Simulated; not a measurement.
# Phonon branches of AgBr

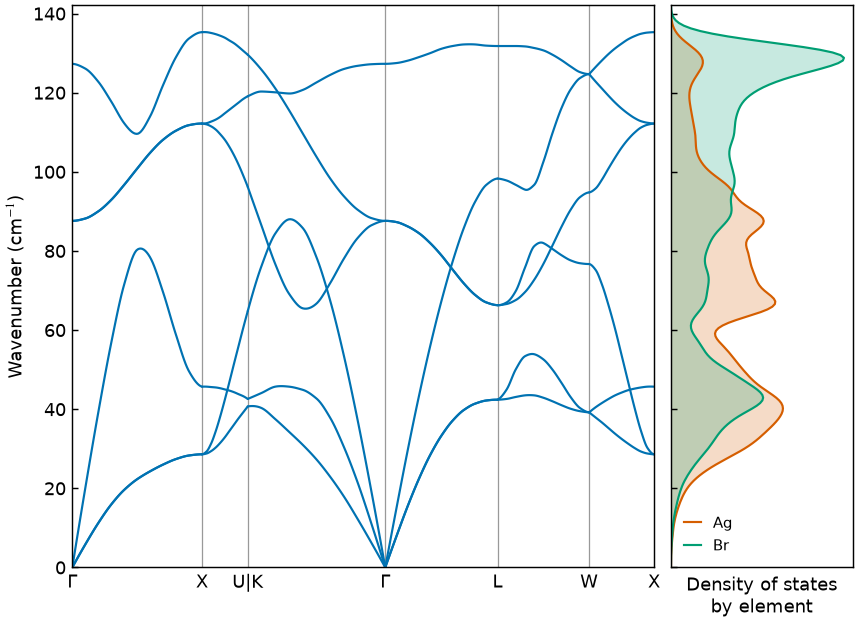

AgBr in the cubic space group Fm3̄m, with a = 5.731 Å. Frequencies computed with PBE+D3(BJ) by density-functional perturbation theory on 4 × 4 × 4 wavevectors (a plane-wave cutoff of 420 eV and 8 × 8 × 8 k-points), at the computed lattice constants. The density of states is smoothed a little.

The primitive cell holds two atoms, which makes six branches: three acoustic ones and three optical ones. The slopes of the acoustic branches next to Γ give speeds of sound towards X of 1.0 km/s for the two transverse waves and 3.4 km/s for the longitudinal one. At 300 K the thermal energy kT corresponds to 209 cm⁻¹; the harmonic heat capacity then reaches 99 % of the classical 3R per mole of atoms. The zero-point energy comes to 14.5 meV per atom. The LO–TO splitting is included. It puts the highest mode at Γ, approached from X, at 127 cm⁻¹; without it all modes there would lie at 87.6 cm⁻¹ or below.

Run time: 1.7 min on 4 threads of Arm Neoverse V1, shared host (DFPT phonons, PBE+D3(BJ), AgBr, 2 atoms, k-mesh 8×8×8, cutoff 420 eV, q-mesh 4×4×4).
